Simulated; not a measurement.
**ScB (triplet): correlated methods under varied settings at distance Sc1–B2 = 3.011 Å**

Aim: run ScB (triplet) at one geometry under a spread of methods and options, and see what each costs and gives.

Method: the settings change from run to run; program: unnamed code, Gaussian basis.

46 further runs of the same task are left out: 22 for a known fault of the program, 13 that didn't finish, 11 set aside as unsound or not needed.

### Step 1. What is computed

The geometry derives from a PBE0/def2-TZVP stationary point (not a proven minimum). One bond is set to the value named and the two fragments are kept rigid.

2 atoms, charge 0, spin multiplicity 3.

Atoms are counted from 1 here; the program's logs count them from 0.

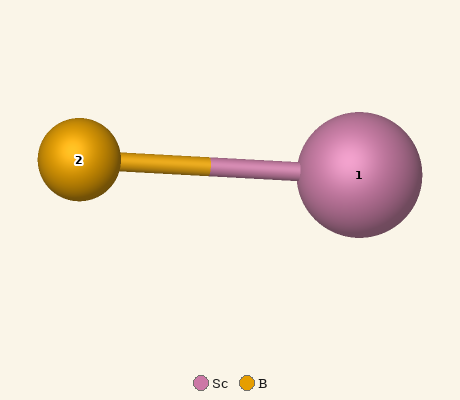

The structure; scandium pink, boron amber; atoms are numbered from 1 in the order of the file.

### Step 2. CASSCF(10,6)/def2-SVP

Contents of in.yaml:

```yaml
crystal:
  periodic: [false, false, false]
  atoms:
    - {symbol: Sc, position_ang: [0.000000, 0.000000, 0.000000]}
    - {symbol: B, position_ang: [0.000000, 0.000000, 3.011000]}
basis:
  gaussian: {orbitals: def2-SVP}
magnetization: {spin_polarized: false, initial_magnetization: 2}
correlation: {active_space: {window: {electrons: 10, orbitals: 6}, states: [{multiplicity: 3, weights: [1, 0.5, 1, 1]}], root: 3}}
output: {forces: true}
```

On the command line:

```
> dft run in.yaml --threads 1 --pin off --events-out ev --progress --plain --max-ram 2393MiB
```

Output:

```text
Functional definition: HF
  name "HF"
  cite "Fock, Z. Phys. 61, 126 (1930) doi:10.1007/BF01340294"
  parent pbe
  exchange = exact_x
  correlation = 0
843 factors; integrals over basis functions are off by at most 2.4e-7 eV
mean field evaluation 1: about -21333.6576 eV, gradient 1.3e1 eV
mean field evaluation 2: about -21333.6710 eV, gradient 1.3e1 eV
mean field evaluation 4: about -21335.4169 eV, gradient 6.2e0 eV
mean field evaluation 8: about -21336.4642 eV, gradient 1.7e0 eV
mean field evaluation 16: about -21337.0745 eV, gradient 9.6e-4 eV
mean field evaluation 32: about -21335.3280 eV, gradient 1.3e-6 eV
mean field evaluation 64: about -21336.9385 eV, gradient 8.1e-2 eV
mean field evaluation 96: about -21336.9489 eV, gradient 4.1e-1 eV
mean field evaluation 128: about -21337.0685 eV, gradient 3.5e-2 eV
mean field evaluation 160: about -21337.0598 eV, gradient 1.2e0 eV
mean field evaluation 192: about -21337.0540 eV, gradient 2.3e-2 eV
mean field evaluation 224: about -21335.4439 eV, gradient 8.9e-1 eV
mean field evaluation 256: about -21337.0721 eV, gradient 1.4e-1 eV
mean field evaluation 288: about -21337.0745 eV, gradient 4.8e-3 eV
mean field evaluation 320: about -21337.0730 eV, gradient 5.9e-3 eV
mean field evaluation 352: about -21337.0599 eV, gradient 1.0e-4 eV
mean field evaluation 384: about -21337.0356 eV, gradient 7.5e-1 eV
mean field evaluation 416: about -21337.0421 eV, gradient 5.0e-2 eV
mean field evaluation 448: about -21337.0598 eV, gradient 4.6e-2 eV
mean field evaluation 480: about -21336.2980 eV, gradient 4.1e-1 eV
mean field evaluation 512: about -21336.3296 eV, gradient 5.9e-1 eV
mean field evaluation 544: about -21336.3377 eV, gradient 6.5e-1 eV
mean field evaluation 576: about -21335.3280 eV, gradient 1.3e-6 eV
mean field -21337.07452116 eV, -784.1230258639 hartree, gradient 2.6e-6 eV, S^2 2.000000; 22 other end points of the search recorded, 0 dependent functions left out
reference -21337.07452116 eV, -784.1230258639 hartree; 14, 12 occupied and 31, 33 virtual orbitals, 843 factors
state -21336.79023150 eV, -784.1125784116 hartree
state -21334.44395443 eV, -784.0263543199 hartree
state -21333.62213196 eV, -783.9961529010 hartree
state -21330.27954053 eV, -783.8733149319 hartree
an earlier search ended where averaged states of different weights were degenerate, so these states were given the mean of their weights and the orbitals were optimised with it; in the result, neighbours among these states lie up to 8.2e-1 eV apart
the calculation of the forces begins
Total energy: -21330.27954053 eV, -783.8733149319 hartree
Atom 0 at     0.000000     0.000000     0.000000 Å, force     0.000000    -0.000000    -0.117327 eV/Å
Atom 1 at     0.000000     0.000000     3.011000 Å, force    -0.000000     0.000000     0.117327 eV/Å
Dipole moment:     0.587018     0.000049     0.117072 e Å
```

It took 53 s on 1 thread of Arm Neoverse N1, shared host.

From the report: 36 determinants; active occupations (of the averaged states) 2.00, 2.00, 1.72, 1.57, 1.50, 1.21.

### Step 3. CCSDT on ROHF/6-31G

Contents of in.yaml:

```yaml
crystal:
  periodic: [false, false, false]
  atoms:
    - {symbol: Sc, position_ang: [0.000000, 0.000000, 0.000000]}
    - {symbol: B, position_ang: [0.000000, 0.000000, 3.011000]}
basis:
  gaussian: {orbitals: 6-31G}
magnetization: {spin_polarized: false, initial_magnetization: 2}
correlation: {method: ccsdt, electrons: outside_noble_gas}
scf: {omitted_lower_state_checks: [cluster_reference]}
```

The command is unchanged.

Output:

```text
Functional definition: HF
  name "HF"
  cite "Fock, Z. Phys. 61, 126 (1930) doi:10.1007/BF01340294"
  parent pbe
  exchange = exact_x
  correlation = 0
these checks for a lower state are left out or cut short: cluster_reference
833 factors; integrals over basis functions are off by at most 1.2e-7 eV
mean field evaluation 1: about -21335.5832 eV, gradient 1.5e1 eV
mean field evaluation 2: about -21335.7051 eV, gradient 1.5e1 eV
mean field evaluation 4: about -21337.3233 eV, gradient 6.6e0 eV
mean field evaluation 8: about -21338.0732 eV, gradient 1.5e0 eV
mean field evaluation 16: about -21338.8466 eV, gradient 2.0e0 eV
mean field evaluation 32: about -21336.9126 eV, gradient 6.5e-1 eV
mean field evaluation 64: about -21336.8930 eV, gradient 9.7e-1 eV
mean field evaluation 96: about -21338.6476 eV, gradient 1.4e0 eV
mean field evaluation 128: about -21333.2189 eV, gradient 1.3e1 eV
mean field evaluation 160: about -21338.9426 eV, gradient 4.7e-2 eV
mean field evaluation 192: about -21338.9394 eV, gradient 1.6e-1 eV
mean field evaluation 224: about -21338.8191 eV, gradient 1.3e-1 eV
mean field evaluation 256: about -21338.9404 eV, gradient 4.2e-2 eV
mean field evaluation 288: about -21338.8540 eV, gradient 8.6e-1 eV
mean field evaluation 320: about -21338.7687 eV, gradient 8.1e-1 eV
mean field evaluation 352: about -21338.8045 eV, gradient 8.6e-1 eV
mean field evaluation 384: about -21338.7546 eV, gradient 3.0e0 eV
mean field evaluation 416: about -21338.7971 eV, gradient 3.4e0 eV
mean field evaluation 448: about -21338.9438 eV, gradient 1.4e-5 eV
mean field -21338.94382065 eV, -784.1917213532 hartree, gradient 2.9e-6 eV, S^2 2.000000; 18 other end points of the search recorded, 0 dependent functions left out
10 core orbitals not correlated: weight in the atoms' cores, before any rotation towards them, 1.000 or more for the frozen orbitals, at most 0.000 for the correlated occupied ones
reference -21338.94382065 eV, -784.1917213532 hartree; 4, 2 occupied and 24, 26 virtual orbitals, 833 factors
second order -1.38729399 eV of doubles, -0.01281062 eV of singles
cycle   1  -1.87350096 eV  change   -4.7e-1 eV  update   1.1e-1
cycle   2  -2.27118145 eV  change   -4.0e-1 eV  update   6.2e-2
cycle   3  -2.36618587 eV  change   -9.5e-2 eV  update   3.4e-2
cycle   4  -2.42115704 eV  change   -5.5e-2 eV  update   2.3e-2
cycle   5  -2.46346753 eV  change   -4.2e-2 eV  update   1.5e-2
cycle   6  -2.46636644 eV  change   -2.9e-3 eV  update   1.1e-2
cycle   7  -2.46697606 eV  change   -6.1e-4 eV  update   8.5e-3
cycle   8  -2.47813633 eV  change   -1.1e-2 eV  update   7.7e-3
cycle   9  -2.49214321 eV  change   -1.4e-2 eV  update   6.9e-3
cycle  10  -2.49300348 eV  change   -8.6e-4 eV  update   6.1e-3
cycle  11  -2.49994464 eV  change   -6.9e-3 eV  update   5.6e-3
cycle  12  -2.50708119 eV  change   -7.1e-3 eV  update   5.2e-3
cycle  13  -2.51998732 eV  change   -1.3e-2 eV  update   4.8e-3
cycle  14  -2.52922750 eV  change   -9.2e-3 eV  update   4.4e-3
cycle  15  -2.53284329 eV  change   -3.6e-3 eV  update   5.0e-3
cycle  16  -2.53748024 eV  change   -4.6e-3 eV  update   5.5e-3
cycle  17  -2.54072352 eV  change   -3.2e-3 eV  update   3.1e-3
cycle  18  -2.54281725 eV  change   -2.1e-3 eV  update   1.5e-3
cycle  19  -2.54393833 eV  change   -1.1e-3 eV  update   1.0e-3
cycle  20  -2.54455494 eV  change   -6.2e-4 eV  update   9.4e-4
cycle  21  -2.54432813 eV  change    2.3e-4 eV  update   6.2e-4
cycle  22  -2.54397052 eV  change    3.6e-4 eV  update   5.6e-4
cycle  23  -2.54373402 eV  change    2.4e-4 eV  update   4.1e-4
cycle  24  -2.54378542 eV  change   -5.1e-5 eV  update   3.7e-4
cycle  25  -2.54398757 eV  change   -2.0e-4 eV  update   3.6e-4
cycle  26  -2.54413739 eV  change   -1.5e-4 eV  update   4.0e-4
cycle  27  -2.54421157 eV  change   -7.4e-5 eV  update   3.8e-4
cycle  28  -2.54423518 eV  change   -2.4e-5 eV  update   2.8e-4
cycle  29  -2.54418520 eV  change    5.0e-5 eV  update   2.6e-4
cycle  30  -2.54427614 eV  change   -9.1e-5 eV  update   2.5e-4
cycle  31  -2.54448121 eV  change   -2.1e-4 eV  update   2.3e-4
cycle  32  -2.54474988 eV  change   -2.7e-4 eV  update   2.2e-4
cycle  33  -2.54506554 eV  change   -3.2e-4 eV  update   2.0e-4
cycle  34  -2.54514867 eV  change   -8.3e-5 eV  update   1.9e-4
cycle  35  -2.54517748 eV  change   -2.9e-5 eV  update   1.7e-4
cycle  36  -2.54521471 eV  change   -3.7e-5 eV  update   2.0e-4
cycle  37  -2.54526580 eV  change   -5.1e-5 eV  update   1.7e-4
cycle  38  -2.54531038 eV  change   -4.5e-5 eV  update   1.1e-4
cycle  39  -2.54536616 eV  change   -5.6e-5 eV  update   7.2e-5
cycle  40  -2.54536045 eV  change    5.7e-6 eV  update   6.1e-5
cycle  41  -2.54535015 eV  change    1.0e-5 eV  update   6.0e-5
cycle  42  -2.54534117 eV  change    9.0e-6 eV  update   4.6e-5
cycle  43  -2.54534044 eV  change    7.3e-7 eV  update   5.5e-5
cycle  44  -2.54535639 eV  change   -1.6e-5 eV  update   3.6e-5
cycle  45  -2.54536882 eV  change   -1.2e-5 eV  update   7.5e-5
cycle  46  -2.54537564 eV  change   -6.8e-6 eV  update   7.1e-5
cycle  47  -2.54538251 eV  change   -6.9e-6 eV  update   5.7e-5
cycle  48  -2.54538818 eV  change   -5.7e-6 eV  update   1.9e-5
cycle  49  -2.54539221 eV  change   -4.0e-6 eV  update   1.2e-5
cycle  50  -2.54540020 eV  change   -8.0e-6 eV  update   2.8e-5
cycle  51  -2.54540702 eV  change   -6.8e-6 eV  update   3.4e-5
cycle  52  -2.54541197 eV  change   -4.9e-6 eV  update   2.7e-5
cycle  53  -2.54541492 eV  change   -3.0e-6 eV  update   4.5e-5
cycle  54  -2.54541339 eV  change    1.5e-6 eV  update   8.7e-6
cycle  55  -2.54541347 eV  change   -8.8e-8 eV  update   2.1e-5
cycle  56  -2.54541477 eV  change   -1.3e-6 eV  update   1.2e-5
cycle  57  -2.54541542 eV  change   -6.6e-7 eV  update   3.5e-6
cycle  58  -2.54541577 eV  change   -3.5e-7 eV  update   3.4e-6
cycle  59  -2.54541651 eV  change   -7.4e-7 eV  update   4.8e-6
cycle  60  -2.54541675 eV  change   -2.4e-7 eV  update   1.9e-6
cycle  61  -2.54541709 eV  change   -3.4e-7 eV  update   3.8e-6
cycle  62  -2.54541729 eV  change   -2.0e-7 eV  update   2.7e-6
cycle  63  -2.54541750 eV  change   -2.1e-7 eV  update   1.8e-6
cycle  64  -2.54541759 eV  change   -9.3e-8 eV  update   1.1e-6
cycle  65  -2.54541767 eV  change   -7.4e-8 eV  update   7.0e-7
cycle  66  -2.54541761 eV  change    5.6e-8 eV  update   1.1e-6
cycle  67  -2.54541750 eV  change    1.1e-7 eV  update   6.7e-7
cycle  68  -2.54541737 eV  change    1.2e-7 eV  update   1.4e-6
cycle  69  -2.54541724 eV  change    1.3e-7 eV  update   7.5e-7
cycle  70  -2.54541701 eV  change    2.3e-7 eV  update   5.2e-7
cycle  71  -2.54541683 eV  change    1.8e-7 eV  update   8.9e-7
cycle  72  -2.54541671 eV  change    1.2e-7 eV  update   4.5e-7
cycle  73  -2.54541654 eV  change    1.7e-7 eV  update   3.6e-7
cycle  74  -2.54541644 eV  change    1.0e-7 eV  update   4.7e-7
cycle  75  -2.54541642 eV  change    1.7e-8 eV  update   2.3e-7
cycle  76  -2.54541641 eV  change    9.2e-9 eV  update   2.3e-7
cycle   1  -2.54541632 eV  update   2.2e-7
cycle   2  -2.54541628 eV  change    3.6e-8 eV  update   2.0e-7
cycle   3  -2.54541622 eV  change    6.0e-8 eV  update   2.2e-7
cycle   4  -2.54541608 eV  change    1.4e-7 eV  update   2.7e-7
cycle   5  -2.54541584 eV  change    2.4e-7 eV  update   2.3e-7
cycle   6  -2.54541558 eV  change    2.6e-7 eV  update   1.9e-7
Total energy: -21341.48923623 eV, -784.2852636503 hartree
Checks for a lower state left out: cluster_reference
```

It took 18 s on 1 thread of Arm Neoverse N1, shared host.

From the report: correlation -2.5454 eV; T1 0.094; largest double amplitude 0.34.

(Part 1 of 2 ends here.)
